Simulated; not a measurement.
# Bands by layer and vacuum level of bilayer HfNCl, part 2 of 4

Aim: the bands that angle-resolved photoemission would see on bilayer HfNCl, and the vacuum level.

DFT, PBEsol, plane-wave PAW, default files, scalar-relativistic (the session's first sound run).

So far, gap on the k-mesh (eV): step 3 (relaxing the atoms) 2.20.

### Step 4. Bands by layer

The main run: bands along the zone's path, each state's share in the top and middle regions, the DOS and the planar potential.

File input.yaml:

```yaml
crystal:
  lattice:
    - [3.5645868965, -3.0e-10, 0.0]
    - [-1.782293448, 3.0870228065, 0.0]
    - [0.0, 0.0, 30.7283645814]
  atoms:
    - { symbol: Cl, position: [0.0, 0.0, 0.7447945795] }
    - { symbol: Hf, position: [0.3333333333, 0.6666666667, 0.6868394016] }
    - { symbol: "N", position: [0.6666666667, 0.3333333333, 0.6726548718] }
    - { symbol: "N", position: [0.3333333333, 0.6666666667, 0.617208587] }
    - { symbol: Hf, position: [0.6666666667, 0.3333333333, 0.6030409667] }
    - { symbol: Cl, position: [0.0, 0.0, 0.5454709503] }
    - { symbol: Cl, position: [0.3333333333, 0.6666666667, 0.4545290497] }
    - { symbol: Hf, position: [0.6666666667, 0.3333333333, 0.3969590333] }
    - { symbol: "N", position: [0.0, 0.0, 0.382791413] }
    - { symbol: "N", position: [0.6666666667, 0.3333333333, 0.3273451282] }
    - { symbol: Hf, position: [0.0, 0.0, 0.3131605984] }
    - { symbol: Cl, position: [0.3333333333, 0.6666666667, 0.2552054205] }
kpoints:
  mp_grid: { grid: [12, 12, 1] }
scf:
  occupations: { method: fermi_dirac, width: 0.02 }
  n_extra_bands: 12
hamiltonian:
  xc: pbesol
  pseudopotentials: { kind: paw }
output:
  forces: true
  write_potential: true
  volumetric_format: []
  dos:
    projected: true
    de: 0.05
    e_range: [-30, 12]
    method: { smearing: { sigma: 0.12, scheme: gaussian } }
  eigenstates:
    kpoints:
      - [0.33333333, 0.33333333, 0.0]
      - [0.3125, 0.3125, 0.0]
      - [0.29166667, 0.29166667, 0.0]
      - [0.27083333, 0.27083333, 0.0]
      - [0.25, 0.25, 0.0]
      - [0.22916667, 0.22916667, 0.0]
      # [... 30 more points ...]
      - [0.375, 0.25, 0.0]
      - [0.35416667, 0.29166667, 0.0]
    e_range: [-8.0, 6.0]
    unfold:
      supercell_matrix: [[1, 0, 0], [0, 1, 0], [0, 0, 1]]
      layers:
        axis: 3
        edges: [0.125032, 0.355068, 0.400136, 0.599864, 0.644931, 0.874967]
```

Command:

```bash
$ dft run input.yaml --threads 4 --pin off --max-ram 14336MiB --backend cpu --events-out ev --progress --plain --runs-dir out
```

Numbers of over 12 decimals in the logs are rounded to 6 here.

What it wrote:

```text
[...]
Crystal: 12 atoms, lattice volume = 338.134 Å³
Basis set: ecut = 420 eV, 6529 PW (Γ), exchange–correlation on 48×48×432 points (8 copies of the dense FFT grid, shifted against one another)
Bands: 88, of which v1, the nominal top of the filled ones, is band 76 counted from 1 (75 counted from 0)
Symmetry: 12 space group operations
[...]
k-points: 19 of 144
[...]
SCF iter   1: F=—  HF=-68172.261986 eV  |F-HF|=—  |Δ(HF+E_count)|=         —  Δρ=7.42e-3  dr2=4.10e-1  ethr=1.77e-3  ⟨swp⟩=7.6  Hψ=6659  notcnv=0  defer=6
[...]
SCF iter   9: F=-68172.184298 eV  HF=-68172.184298 eV  |F-HF|=1.94e-9  |Δ(HF+E_count)|=   5.56e-8  Δρ=1.77e-6  dr2=1.20e-8  ethr=6.58e-11  ⟨swp⟩=18.6  Hψ=16543  notcnv=0
SCF 1 converged in 9 iterations: F = -68172.184298 eV  dr2 = 1.20e-8
[...]
SCF converged after 9 iterations
Free energy (F): -68172.184298 eV
[...]
Internal energy: -68172.184298 eV  (E = F + TS)
E sigma→0 (E₀):  -68172.184298 eV
Fermi energy:    4.911234 eV
[...]
--- Forces (eV/Å), atoms counted from 1 ---
  atom   1  Cl     0.00000000     0.00000000     0.05374708
  atom   2  Hf     0.00000000     0.00000000     0.06573523
  atom   3  N     -0.00000000    -0.00000000     0.00422936
  atom   4  N      0.00000000     0.00000000     0.01770049
  atom   5  Hf    -0.00000000    -0.00000000     0.01848119
  atom   6  Cl    -0.00000000    -0.00000000     0.00479186
  atom   7  Cl     0.00000000     0.00000000    -0.00479186
  atom   8  Hf     0.00000000     0.00000000    -0.01848119
  atom   9  N     -0.00000000     0.00000000    -0.01770049
  atom  10  N      0.00000000     0.00000000    -0.00422936
  atom  11  Hf    -0.00000000    -0.00000000    -0.06573523
  atom  12  Cl    -0.00000000    -0.00000000    -0.05374708
  max |Σ_I F_I| component: 6.48e-17 eV/Å
--- Band table (eV; the first three rows and the last of 19) ---
  k-point 0: bands = [... 72 lower, 2.4623, 2.4623, 3.6117, 3.8187, 7.1460, 7.1460, 7.1463, 7.1463, ... 8 higher]
  k-point 1: bands = [... 72 lower, 2.4224, 2.4759, 3.6423, 3.7693, 7.2018, 7.2079, 7.2130, 7.2360, ... 8 higher]
  k-point 2: bands = [... 72 lower, 2.3692, 2.4392, 3.5579, 3.5807, 7.3136, 7.3523, 7.3649, 7.3862, ... 8 higher]
  k-point 18: bands = [... 72 lower, 2.4155, 2.4155, 3.5998, 3.5998, 6.0233, 6.0233, 7.2917, 7.2917, ... 8 higher]
```

The job ended after 24 s (4 threads of Arm Neoverse V2, shared host; peak memory 1.4 GiB).

Numbers from this step:

- free energy: -68172.1843 eV
- Fermi energy: 4.911 eV
- zero of energy: valence-band maximum
- share of occupied states in no projected shell: 0.0029 of the occupied states in the window
- ionisation potential, upper face: 6.560 eV
- upper vacuum level less the lowest empty level (Kohn–Sham affinity): 4.355 eV
- ionisation potential, lower face: 6.560 eV

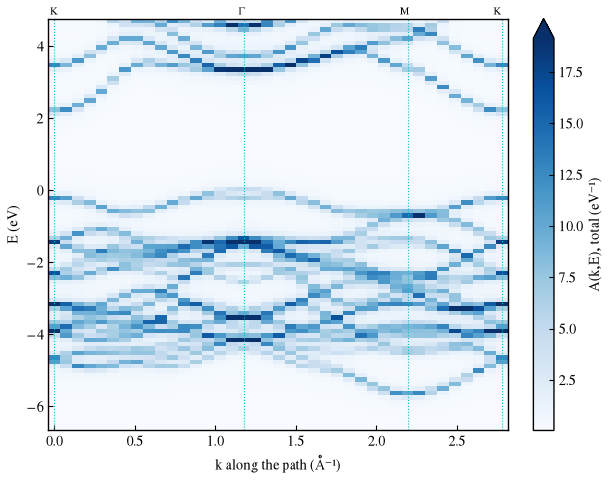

A(k,E), total over k along the path and E. Zero: valence-band maximum.

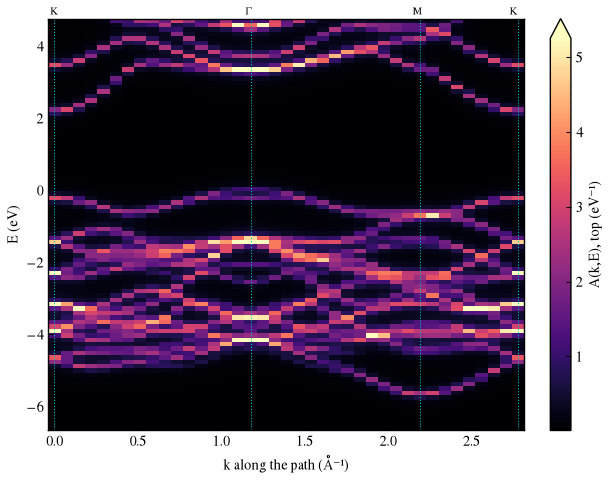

A(k,E), top over k along the path and E. Zero: valence-band maximum.

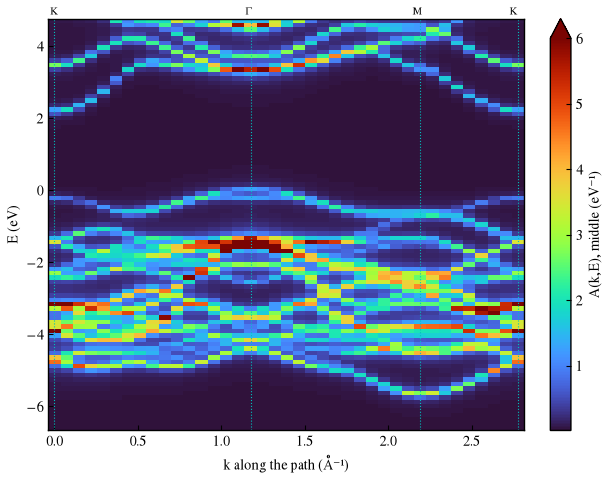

A(k,E), middle over k along the path and E. Zero: valence-band maximum.

Peaks of A(k,E) at the labelled points: for each region the eleven nearest the zero at most, each over 6 % of that point's highest, and the highest may be left out; weight and spread sum the levels within three half widths or 0.3 eV, so near peaks share levels. Peaks of the spectral function, the first 40 of 97 rows:

```
point  weight on  E (eV)  A (1/eV)  weight near the peak  rms spread of levels (eV)
    K      total   -4.71     21.11                     4                      0.032
    K      total   -3.91     21.53                     6                      0.086
    K      total   -3.83     18.06                     6                      0.086
    K      total   -3.69     9.005                     6                      0.086
    K      total   -3.19     20.87                     4                      0.024
    K      total   -2.31     16.66                     4                      0.059
    K      total   -1.41     24.86                     4                      0.008
    K      total   -0.23     12.46                     2                          0
    K      total    2.21     12.47                     2                          0
    K      total    3.47     12.79                     2                          0
    K        top   -4.71      4.38                 0.904                      0.035
    K        top   -3.91     5.368                 1.531                      0.077
    K        top   -3.83     5.285                 1.531                      0.077
    K        top   -3.69     1.892                 1.531                      0.077
    K        top   -3.17     6.006                 1.076                      0.022
    K        top   -2.31     5.663                 0.998                      0.034
    K        top   -1.41     6.114                 0.993                      0.007
    K        top   -0.23     3.108                 0.499                          0
    K        top    2.21     3.114                   0.5                          0
    K        top    3.47       3.2                   0.5                          0
    K     middle   -4.71      8.87                 1.536                      0.024
    K     middle   -3.91     6.233                 1.953                      0.095
    K     middle   -3.83     5.528                 1.953                      0.095
    K     middle   -3.69     4.325                 1.953                      0.095
    K     middle   -3.21     9.287                 1.614                       0.02
    K     middle   -2.41     2.227                 0.854                      0.069
    K     middle   -2.25     3.047                 0.854                      0.069
    K     middle   -1.41     5.389                 0.855                      0.006
    K     middle   -0.23     0.871                 0.137                          0
    K     middle    2.21     1.935                  0.31                          0
    K     middle    3.47     2.697                 0.421                          0
    Γ      total   -3.85     8.005                     6                      0.102
    Γ      total   -3.51     26.29                     5                      0.054
    Γ      total   -3.39     9.846                     5                      0.054
    Γ      total   -2.53     6.625                     1                          0
    Γ      total   -2.07     6.665                     1                          0
    Γ      total   -1.51     18.72                     8                      0.061
    Γ      total   -1.39     31.85                     8                      0.061
    Γ      total   -0.21     6.835                     2                      0.104
    Γ      total   -0.01     6.698                     2                      0.104
```

The DOS has structure finer than the step of the table below, so its rows give means over 2 eV, whole bins alone (the curve runs from -17.1 to 4.47 eV). Peaks (eV: height): total -10.8: 222; Hf 4f -10.8: 221; Cl 3p -3.9: 7.74, -3.2: 8.76, -2.3: 7.23, -0.5: 1.64; N 2p -3.9: 5.48, -3.2: 4.11, -1.5: 4.72, -0.6: 6.16; Hf 5d -3.9: 3.52, -3.2: 3.65, 3.6: 7.11, 4.1: 5.69.

* holds the states left over by the projection beside any projected weight of its own. Table of DOS by E, zero at the valence-band maximum; means over each step; 7 of 9 lines; values in states/eV/cell:

```
E (eV)  total    Hf 4f    Cl 3p     N 2p    Hf 5d     N 2s   Hf 6s
   -16  0.337   4.2e-4  0.00160  0.00118  0.00347   0.0223  0.0711
   -14   4.78   0.0491   0.0187   0.0214    0.323    0.675   0.330
   -12   4.45     1.78  0.00565   0.0130    0.578     1.85  0.0946
   -10   26.4     26.1  0.00988   0.0567   0.0721    0.156  0.0205
    -8      0        0        0        0        0        0       0
    -6   1.02  0.00306    0.278    0.360    0.253  0.00251   0.102
    -4   11.0   0.0189     4.99     3.03     2.33   0.0855   0.280
    -2   9.42   0.0307     4.98     2.99     1.17   0.0353  0.0819
     0   2.56   0.0103    0.424     1.74    0.295  0.00349  0.0206
     2  0.524   3.8e-4   0.0187   0.0718    0.411   8.9e-4  0.0103
```

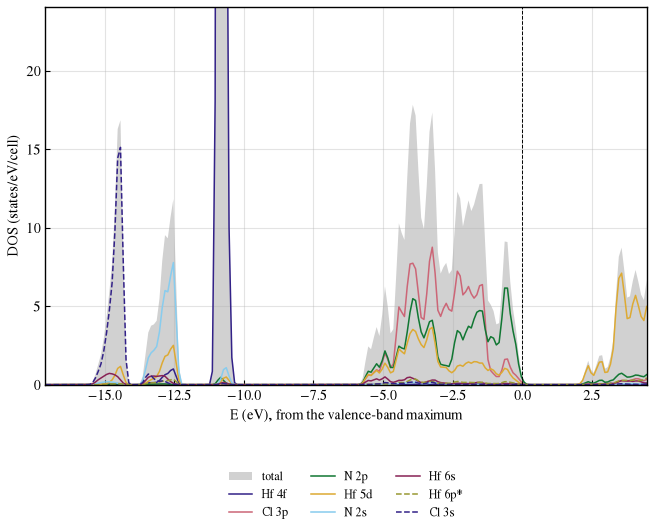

DOS against E. The peaks of deep states run off the scale.

Sums over each group's atoms; a table of it gives point samples, which can step over narrow peaks. Table of DOS of the group by E, zero at the valence-band maximum; 7 of 21 lines; values in states/eV:

```
E (eV)  other layers: Hf 4f  layer 3: Hf 4f  layer 2: Hf 4f  middle: Cl 3p  other layers: N 2p  layer 1: Cl 3p  other layers: Cl 3p
    -8                    0               0               0              0                   0               0                    0
    -6                    0               0               0        0.00168             0.00203          6.5e-4               6.5e-4
    -4               0.0119         0.00590         0.00597           3.20                2.29            2.01                 2.01
    -2               0.0180         0.00788          0.0101           2.61                1.66            1.65                 1.65
     0              0.00150          7.6e-4          7.4e-4         0.0966               0.285          0.0425               0.0425
     2                    0               0               0        0.00304             0.00542         0.00154              0.00154
     4              0.00153          7.7e-4          7.6e-4          0.162               0.276          0.0821               0.0821
```

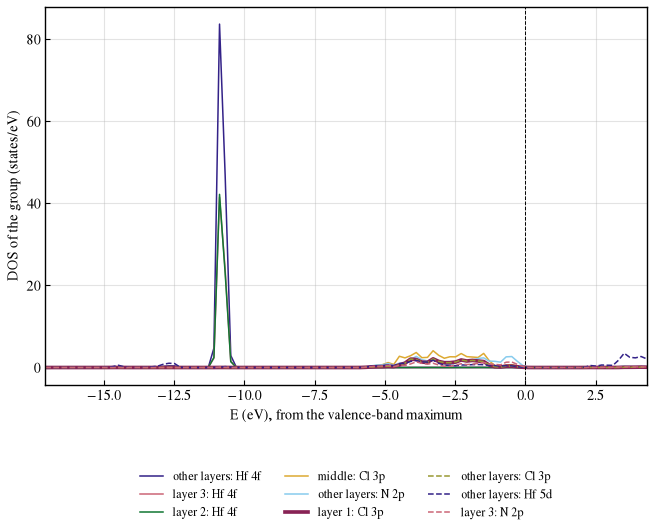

DOS of the group, plotted against E.

This run's widths, added to any smearing of the DOS itself: Gaussian 0.45 eV, Lorentzian 0.1 eV plus 0.03 an eV of depth. Intensity against binding energy, zero at the valence-band maximum; values in % of the maximum within 13 eV:

```
binding energy (eV)  21.2 eV  40.8 eV  900 eV  1486.7 eV  8047.8 eV
                0.0     12.7     19.6   0.142      0.166      0.606
                2.5     69.7     55.0   0.858       1.03       3.97
                5.0     31.1     35.3   0.545      0.700       3.51
                7.5    0.735     1.31   0.654      0.660      0.777
               10.0        -     8.42    12.6       12.6       12.8
               12.5        -     34.0    3.80       4.05       8.78
               15.0        -     12.6    1.20       1.68       13.8
```

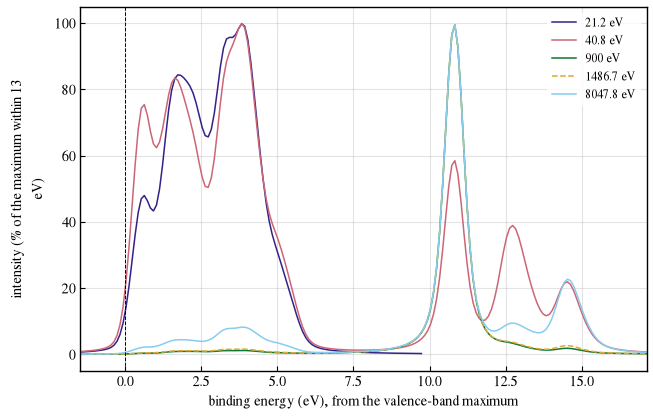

Intensity, plotted against binding energy.

Maxima picked by a test of local sharpness, so broad peaks and shoulders can be missing; peaks within 0.45 eV of a curve's cut are left out. Valence peaks, by row:

```
photon energy (eV)  binding energy (eV)  height (% of the maximum within 13 eV)  main shell  its share (%)
              21.2                3.857                                     100       Cl 3p           45.5
              21.2                1.758                                    84.5       Cl 3p          51.25
              21.2               0.6075                                    48.1        N 2p          65.38
              40.8                14.51                                   21.99       Cl 3s          69.55
              40.8                12.71                                   38.98        N 2s          60.39
              40.8                10.81                                   58.85       Hf 4f          88.67
              40.8                3.857                                     100        N 2p           59.4
              40.8                1.657                                   83.52        N 2p          72.86
              40.8               0.6075                                   75.77        N 2p          85.89
               900                10.81                                     100       Hf 4f           99.9
              1487                10.81                                     100       Hf 4f          99.86
              8048                14.56                                   22.78       Cl 3s          90.57
              8048                12.71                                   9.481        N 2s           29.6
              8048                10.81                                     100       Hf 4f          98.97
              8048                3.857                                   8.258       Hf 5d          68.35
```

The planar mean, electrostatic potential oscillates, so the rows of the table below give means over windows of 2.28 Å about each position, cut where the curve ends. Its maxima inside the range that stand out by 2 % of the span (Å: eV): 8.7: -1.67, 11.0: 1.08, 13.2: -1.74, 15.4: 5.83, 17.5: -1.74, 19.8: 1.08, 22.1: -1.67. Its minima: 8.0: -5.26, 10.0: -14.4, 11.9: -14.4, 13.9: -5.37, 16.8: -5.37, 18.8: -14.4, 20.8: -14.4, 22.8: -5.26.

From the valence-band maximum. The planar mean, electrostatic potential by z; means over each step:

```
z (Å)  planar mean, electrostatic potential (eV)
 1.14                                       6.56
 3.42                                       6.56
 5.70                                       6.38
 7.98                                      -2.18
10.26                                      -6.96
12.54                                      -7.81
14.82                                       1.52
17.10                                      -3.38
19.38                                      -7.04
21.66                                      -7.40
23.94                                       2.95
26.22                                       6.56
28.50                                       6.56
```

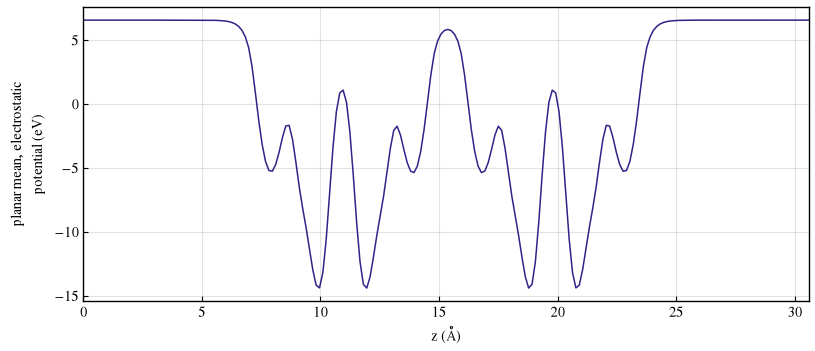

Planar mean, electrostatic potential against z.

The intensity has structure finer than the step of the table below, so its rows give means over 1 eV, whole bins alone (the curve runs from -17.1 to 1.47 eV). Peaks (eV: height): Cl K-beta -3.2: 99.9; Cl K-beta, E along x -2.9: 107; Cl K-beta, E along y -2.9: 107; Cl K-beta, E along z -3.8: 98.3, -1.9: 94.8; Cl L2,3 -14.5: 99.7.

Shapes are the site's partial DOS without matrix elements, which overweights lines from ligand s bands. Table of intensity by emission energy less the core level's binding energy, zero at the valence-band maximum; means over each step; 7 of 10 lines; values in % of the unpolarised maximum:

```
emission energy less the core level's binding energy (eV)  Cl K-beta  Cl K-beta, E along x  Cl K-beta, E along y  Cl K-beta, E along z  Cl L2,3  Hf L-beta5    N K
                                                      -16      0.369                 0.340                 0.340                 0.428     8.23        16.7  0.134
                                                      -15      0.615                 0.509                 0.509                 0.828     61.3        22.3  0.421
                                                      -14      0.657                 0.550                 0.550                 0.871     49.6        27.9  0.482
                                                      -13      0.678                 0.637                 0.637                 0.760     8.99        31.5  0.725
                                                      -12      0.748                 0.738                 0.738                 0.769     2.37        31.2  0.516
                                                      -11      0.996                 0.978                 0.978                  1.03     1.30        28.8   2.14
                                                      -10       1.17                  1.15                  1.15                  1.22    0.714        27.4  0.873
                                                       -9       1.52                  1.50                  1.50                  1.56    0.411        28.7  0.468
                                                       -8       2.30                  2.27                  2.27                  2.36    0.295        34.0  0.646
                                                       -7       4.09                  4.05                  4.05                  4.19    0.236        44.4   1.22
                                                       -6       10.9                  10.9                  10.9                  10.9    0.308        61.0   7.12
                                                       -5       37.2                  34.0                  34.0                  43.5     1.32        81.1   34.4
                                                       -4       86.0                  83.1                  83.1                  91.9     2.08        96.4   79.5
                                                       -3       98.1                   105                   105                  83.5     1.31        98.3   62.2
                                                       -2       91.7                  92.7                  92.7                  89.6    0.487        87.7   80.8
                                                       -1       45.3                  44.7                  44.7                  46.7    0.193        70.7   89.4
                                                        0       14.4                  14.0                  14.0                  15.2    0.198        52.3   38.3
```

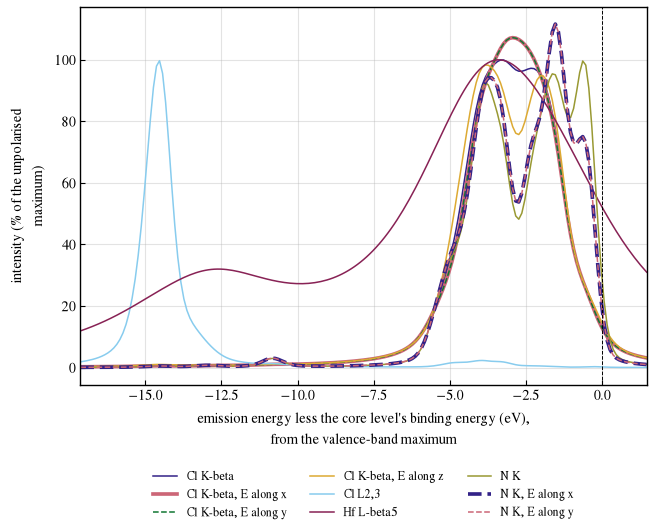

Intensity, plotted against emission energy less the core level's binding energy.

(Part 2 of 4 ends here.)

[Logs are printed without paths, hosts, clocks, repeated set-up lines and the standing remarks that a program may print on its own settings, such as how far it seeks lower states.]

[Hosts, paths, dates, database ids (printed as entryN), source tags and the programs' standing remarks are cut or masked in the printed files.]

[Maps of the electrostatic potential energy from the program leave out the sawtooth potential of an applied field or a dipole correction, so their vacuum need not be flat; work functions include it.]
